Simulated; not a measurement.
**CrNi: a trial structure relaxed**

Where does CrNi go from the start given, structure listed in a database for this formula (R-3m, No. 166)?

Program: an electronic-structure code. Level of theory: DFT PBE, scalar-relativistic, plane waves, PAW. These are calculated values, not measurements.

**1. The structure to begin with**

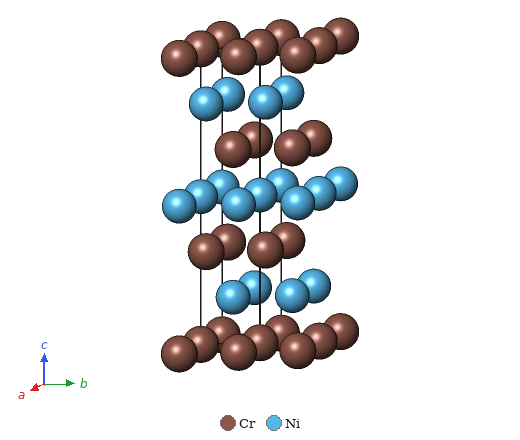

The starting structure, seen slightly off an axis (chromium brown, nickel blue). 2×2×1 cells are drawn. Atoms on the faces are drawn again on the opposite ones. The cell drawn here is the conventional one.

Coordinates:

```cif
data_structure
_symmetry_space_group_name_H-M 'P 1'
_symmetry_Int_Tables_number 1
_cell_length_a 4.3897
_cell_length_b 4.3897
_cell_length_c 4.3897
_cell_angle_alpha 32.939
_cell_angle_beta 32.939
_cell_angle_gamma 32.939
_cell_volume 22.25
loop_
_atom_site_label
_atom_site_type_symbol
_atom_site_fract_x
_atom_site_fract_y
_atom_site_fract_z
_atom_site_occupancy
Cr1 Cr 0.00000 0.00000 0.00000 1
Ni1 Ni 0.50000 0.50000 0.50000 1
```

**2. Quick check of gap, pressure and forces**

Contents of input.yaml:

```yaml
crystal:
  lattice:
    - [1.2444927944, 0.7185082499, 4.1478027932]
    - [-1.2444927944, 0.7185082499, 4.1478027932]
    - [0.0, -1.4370164998, 4.1478027932]
  atoms:
    - { symbol: Cr, position: [0.0, 0.0, 0.0], spin: 3.0 }
    - { symbol: Ni, position: [0.5, 0.5, 0.5], spin: 2.0 }
basis:
  ecutwfc: 420
kpoints:
  mp_grid: { grid: [12, 12, 12] }
hamiltonian:
  xc: pbe
scf:
  occupations: { method: gaussian, width: 0.1 }
  lower_state_search: "off"
output:
  forces: true
  stress: true
  eigenvalues: true
  populations: true
magnetization:
  spin_polarized: true
```

Started as:

```
> dft run input.yaml --threads 1 --pin off --max-ram 2560MiB --backend cpu --events-out ev --progress --plain --runs-dir out
```

Standard output (excerpt; [...] marks lines left out):

```text
Warning: RAYON_NUM_THREADS=1 ignored (pool sized by the plan → 1); use --threads N
[...]
Pseudopotentials: kind: paw
Pseudopotential: Cr, paw, valence charge 14, recommended cutoff 420 eV (normal), Cr.paw
Pseudopotential: Ni, paw, valence charge 18, recommended cutoff 420 eV (normal), Ni.paw
Functional definition: PBE
[...]
Crystal: 2 atoms, lattice volume = 22.253 Å³
Basis set: ecut = 420 eV, 421 PW (Γ), FFT grids on a1−a3, a2−a3, a3, exchange–correlation on 36×36×60 points (8 copies of the dense FFT grid, shifted against one another)
Bands: 23, of which v1, the nominal top of the filled ones, is band 16 counted from 1 (15 counted from 0)
Symmetry: 12 space group operations
Space group: R-3m (ITA 166), of the structure as read, at distance tolerance 2.8e-5 Å
Magnetic group: BNS 166.97 (UNI 1327), of the structure as read, at distance tolerance 2.8e-5 Å
[...]
WARN: the starting moments were not kept: the SCF closed with an absolute magnetisation of 7.6e-6 μB, where they sum to 5 μB in size (2 sites). That is at most 0.1 of that sum. Measured as dr2_m measures the in/out step, that magnetisation stands 4.6e-11 eV from none, at or under the [...]
Spin contamination: 0.0000 ħ² per cell (⟨S²⟩ above its minimum at these occupations)
Per-site moments (μB) at R_I (Å): [(3.925166462157378e-6, 1.0267065554147308), (2.7945354518225012e-6, 1.0267065554147308)]
Free energy (F): -9217.176586 eV
[...]
E sigma→0 (E₀):  -9217.169055 eV
Entropy (-TS):   -0.015063 eV (-7.532 meV/atom)
Fermi energy:    19.026662 eV
[...]
--- Forces (eV/Å), atoms counted from 1 ---
  atom   1  Cr    -0.00000000     0.00000000    -0.00000000
  atom   2  Ni     0.00000000     0.00000000     0.00000000
[...]
--- Stress (GPa, compression-positive) ---
        0.755030       0.000000      -0.000000
        0.000000       0.755030       0.000000
       -0.000000       0.000000       3.920942
  P = ⅓ Tr σ = 1.8103 GPa (18.103 kbar)
--- Band table (eV; the first three rows and the last of 378) ---
[... band rows left out ...]
[...]
--- Löwdin populations: 2 sites ---
  site symbol       q [e]    m [muB]
     0     Cr     14.0474     0.0000
     1     Ni     17.6470     0.0000
  spilling = 0.009550 (of n_electrons = 32.000000)
```

Run time: 22 s. Hardware: 1 thread of AMD EPYC 7B13 (Zen 3), shared host; peak memory 0.46 GiB.

Per atom:

| atom | Löwdin electrons |
| --- | --- |
| Cr1 | 14.05 |
| Ni2 | 17.65 |

The Löwdin counts miss 0.31 of the 32 electrons, which the atomic orbitals do not span, so they are no charges.

From the probe: pressure 1.8 GPa, largest force 0.00 eV/Å, gap on this mesh none (metal). The gap decides the next run's mesh: 24×24×24 points.

(Continued in part 2 of 2.)
